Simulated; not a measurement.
# CrIr3: how the settings move a relaxation

How sensitive is a relaxation of CrIr3 to its settings? A reference run comes first, then one run with altered input.

Computed with an electronic-structure code (reference: DFT, PBE, PAW with the program's default frozen-core files, scalar-relativistic, unless a step's input says otherwise).

### 1 The system as given

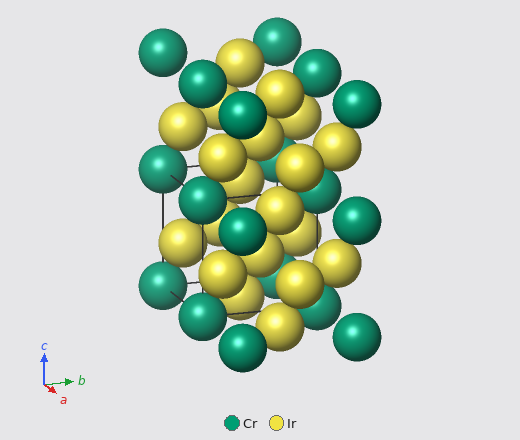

The starting structure, seen slightly off an axis (chromium teal, iridium yellow). 2×1×2 cells are drawn. Atoms on the faces are drawn again on the opposite ones.

As a file:

```
Cr Ir
1.0
     3.81414    0.00000    0.00000
     0.00000    3.81414    0.00000
     0.00000    0.00000    3.81414
Cr Ir
1 3
Direct
  0.00000 0.00000 0.00000
  0.00000 0.50000 0.50000
  0.50000 0.50000 0.00000
  0.50000 0.00000 0.50000
```

### 2 Baseline

File input.yaml:

```yaml
crystal:
  lattice:
    - [3.8141374133, 0.0, 0.0]
    - [0.0, 3.8141374133, 0.0]
    - [0.0, 0.0, 3.8141374133]
  atoms:
    - { symbol: Cr, position: [0.0, 0.0, 0.0], spin: -3.0 }
    - { symbol: Ir, position: [0.0, 0.5, 0.5], spin: 1.0 }
    - { symbol: Ir, position: [0.5, 0.5, 0.0], spin: 1.0 }
    - { symbol: Ir, position: [0.5, 0.0, 0.5], spin: 1.0 }
magnetization:
  spin_polarized: true
kpoints:
  mp_grid: { grid: [10, 10, 10] }
scf:
  occupations: { method: fermi_dirac, width: 0.05 }
hamiltonian:
  xc: pbe
  pseudopotentials: { kind: paw }
output:
  forces: true
  stress: true
relax:
  f_tol: 0.005
  max_steps: 50
  cell: {}
```

Started as:

```bash
dft run input.yaml --threads 2 --pin off --max-ram 6144MiB --backend cpu --events-out ev --progress --plain --runs-dir out
```

From the output:

```text
[...]
Basis set: ecut = 420 eV, 1045 PW (Γ), exchange–correlation on 54×54×54 points (8 copies of the dense FFT grid, shifted against one another)
[...]
Magnetic group: BNS 221.92 (UNI 1594), of the structure as read, at distance tolerance 3.8e-5 Å
k-points: 56 of 1000
[...]
SCF iter   1: F=—  HF=-39185.574616 eV  |F-HF|=—  |Δ(HF+E_count)|=         —  Δρ=4.89e-2 (↑4.89e-2 ↓4.68e-2)  dr2=3.74e0  dr2_m=2.22e-1  M=-0.678 μB ∫|m|=4.101 μB  β_m=0.30  ethr=3.10e-3  ⟨swp⟩=5.4  Hψ=15665  notcnv=0  defer=47
[...]
preconditioner: auto → Kerker (q_TF=auto, 2.801 Å⁻¹)  [metal: Δε(μ)=0.028 eV  Ē_g=8.419 eV  σ=0.050 eV  W_gap=0.14  n_scr=18 (ndim 8)  ℏωp=28.6 eV  f_vac=0.000  D(μ)=1.48/eV (n_scr^D=6)]
[...]
SCF iter   2: F=—  HF=-39184.578048 eV  |F-HF|=—  |Δ(HF+E_count)|=   9.97e-1  Δρ=3.44e-2 (↑3.44e-2 ↓2.88e-2)  dr2=1.60e0  dr2_m=1.13e-1  M=-0.741 μB ∫|m|=3.999 μB  β_m=0.56  ethr=3.10e-3  ⟨swp⟩=2.0  Hψ=6646  notcnv=0  defer=293
[...]
relax step   1: F+E_penalty+E_count = -39184.59387240 eV  Δ(F+E_penalty+E_count) = +0.000e0 eV  max|allowed force component| = 4.871e-29 eV/Å  Δτ_max = 0.0000 Å  P = +1.239 GPa  Ω = 55.487 Å³  (13 SCF iters, dr2 threshold 1.00e-7 eV, accepted)
[...]
relax step   2: F+E_penalty+E_count = -39184.59315408 eV  Δ(F+E_penalty+E_count) = +7.183e-4 eV  max|allowed force component| = 6.968e-30 eV/Å  Δτ_max = 0.0000 Å  P = -1.506 GPa  Ω = 55.984 Å³  energy of the carried Pulay correction = -2.643e-4 eV  (9 SCF iter
[...]
relax step   3: F+E_penalty+E_count = -39184.59460556 eV  Δ(F+E_penalty+E_count) = -7.332e-4 eV  max|allowed force component| = 1.657e-29 eV/Å  Δτ_max = 0.0000 Å  P = -0.013 GPa  Ω = 55.710 Å³  energy of the carried Pulay correction = -1.190e-4 eV  (12 SCF ite
[...]
SCF iter   7: F=—  HF=-39184.594726 eV  |F-HF|=—  |Δ(HF+E_count)|=  1.46e-11  Δρ=2.58e-8 (↑1.56e-8 ↓2.58e-8)  dr2=8.17e-13  dr2_m=7.35e-14  M=-1.167 μB ∫|m|=2.431 μB  β_m=0.75  ethr=1.00e-12  ⟨swp⟩=1.0  Hψ=4816  notcnv=0
SCF iter   8: F=-39184.594726 eV  HF=-39184.594726 eV  |F-HF|=0.00e0  |Δ(HF+E_count)|=  7.28e-12  Δρ=5.75e-8 (↑3.43e-8 ↓5.75e-8)  dr2=6.60e-12  dr2_m=8.51e-14  M=-1.167 μB ∫|m|=2.431 μB  ethr=1.00e-12  ⟨swp⟩=2.0  Hψ=11789  notcnv=0
[...]
relax step   4: F+E_penalty+E_count = -39184.59472649 eV  Δ(F+E_penalty+E_count) = -1.209e-4 eV  max|allowed force component| = 1.637e-29 eV/Å  Δτ_max = 0.0000 Å  P = -0.015 GPa  Ω = 55.710 Å³  stress off target by 1.53e-2 GPa  SCF on the basis re-selected at 
[...]
SCF converged after 8 iterations
Magnetization: -1.1671 μB (31.9164 up, 33.0836 down)
[...]
Free energy (F): -39184.594726 eV
[...]
E sigma→0 (E₀):  -39184.584446 eV
[...]
Fermi energy:    23.419735 eV
[...]
  P = ⅓ Tr σ = -0.0153 GPa (-0.153 kbar)
--- Relaxed structure (3 steps of the walk, 2 accepted, 1 SCFs on fresh bases) ---
[...]
```

Run time: 28 s. Hardware: 2 threads of AMD EPYC 7R32 (Zen 2), shared host; peak memory 0.56 GiB.

### 3 Variant: occupations.method gaussian, occupations.width 0.005

Edit input.yaml of step 2 so:

```diff
@@ -15,3 +15,3 @@
 scf:
-  occupations: { method: fermi_dirac, width: 0.05 }
+  occupations: { method: gaussian, width: 0.005 }
 hamiltonian:
```

Started as:

```bash
dft run input.yaml --threads 2 --pin off --max-ram 6144MiB --backend cpu --events-out ev --progress --plain --runs-dir out
```

Output, shortened:

```text
[...]
Pseudopotentials: kind: paw
Pseudopotential: Cr, paw, valence charge 14, recommended cutoff 420 eV (normal)
Pseudopotential: Ir, paw, valence charge 17, recommended cutoff 420 eV (normal)
Functional definition: PBE
[...]
Crystal: 4 atoms, lattice volume = 55.487 Å³
Basis set: ecut = 420 eV, 1045 PW (Γ), exchange–correlation on 54×54×54 points (8 copies of the dense FFT grid, shifted against one another)
Bands: 43, of which v1, the nominal top of the filled ones, is band 33 counted from 1 (32 counted from 0)
Symmetry: 48 space group operations
Space group: Pm-3m (ITA 221), of the structure as read, at distance tolerance 3.8e-5 Å
Magnetic group: BNS 221.92 (UNI 1594), of the structure as read, at distance tolerance 3.8e-5 Å
k-points: 56 of 1000
[...]
Starting moments: Σ|m| = 6 μB on 4 of 4 sites
Starting magnetic order: compensated ferrimagnet; no operation exchanges its spin sublattices
[...]
SCF iter   1: F=—  HF=-39185.568161 eV  |F-HF|=—  |Δ(HF+E_count)|=         —  Δρ=4.90e-2 (↑4.90e-2 ↓4.67e-2)  dr2=3.74e0  dr2_m=2.22e-1  M=-0.688 μB ∫|m|=4.097 μB  β_m=0.30  ethr=3.10e-3  ⟨swp⟩=4.9  Hψ=15486  notcnv=0  defer=15
[...]
spin=Collinear: Resta preconditioning applied to the charge; magnetization (m = ρ↑ − ρ↓) channel mixes plain (no charge-response kernel on spin).
[...]
Per-site moments (μB) at R_I (Å): [(-1.6901105680032822, 1.1138904055198482), (0.19405708478946557, 1.1138904055198482), (0.194057084789465, 1.1138904055198482), (0.1940570847894648, 1.1138904055198482)]
Free energy (F): -39184.584759 eV
[...]
E sigma→0 (E₀):  -39184.584743 eV
Entropy (-TS):   -0.000031 eV (-0.008 meV/atom)
Fermi energy:    23.426237 eV
[...]
--- Forces (eV/Å), atoms counted from 1 ---
  atom   1  Cr    -0.00000000     0.00000000    -0.00000000
  atom   2  Ir     0.00000000    -0.00000000     0.00000000
  atom   3  Ir    -0.00000000    -0.00000000    -0.00000000
  atom   4  Ir     0.00000000    -0.00000000    -0.00000000
[...]
--- Stress (GPa, compression-positive) ---
       -0.013164      -0.000000      -0.000000
       -0.000000      -0.013164       0.000000
       -0.000000       0.000000      -0.013164
  P = ⅓ Tr σ = -0.0132 GPa (-0.132 kbar)
--- Relaxed structure (3 steps of the walk, 2 accepted, 1 SCFs on fresh bases) ---
  F+E_penalty+E_count = -39184.58475852 eV   max|allowed force component| = 9.124e-29 eV/Å   (the final SCF, on the basis selected at the relaxed cell)
  cell:  # Å, volume = 55.6930 Å³
    - [3.81885798420227, 4.897893128426198e-40, -3.209883240645393e-35]
    - [4.897893128426198e-40, 3.81885798420227, 0.0]
    - [0.0, 0.0, 3.81885798420227]
  atoms:
    - { symbol: Cr, position: [-1.1505041015539878e-46, 6.996308725666142e-48, 5.501370963771666e-48] }
    - { symbol: Ir, position: [6.290698102245671e-47, 0.49999999999999994, 0.49999999999999994] }
    - { symbol: Ir, position: [0.49999999999999994, 0.49999999999999994, -2.1529119739792636e-48] }
    - { symbol: Ir, position: [0.49999999999999994, -3.7672431597993337e-48, 0.49999999999999994] }
```

Wall time 28 s (2 threads of AMD EPYC 7R32 (Zen 2), shared host); peak memory 0.54 GiB.

Changing the smearing leaves the energy as it was (-0.1 meV/atom).

### 4 All runs together

```csv
run,ending,energy change,pressure (GPa),abs. moment (μB),force (eV/Å),cycles,time
reference,converged,0,0.0,2.43,0.00,42,28 s
"1: occupations.method gaussian, occupations.width 0.005",converged,-0.1 meV/atom (σ→0),0.0,2.43,0.00,-,28 s
```

What this shows: Changing the smearing leaves the energy as it was (-0.1 meV/atom).
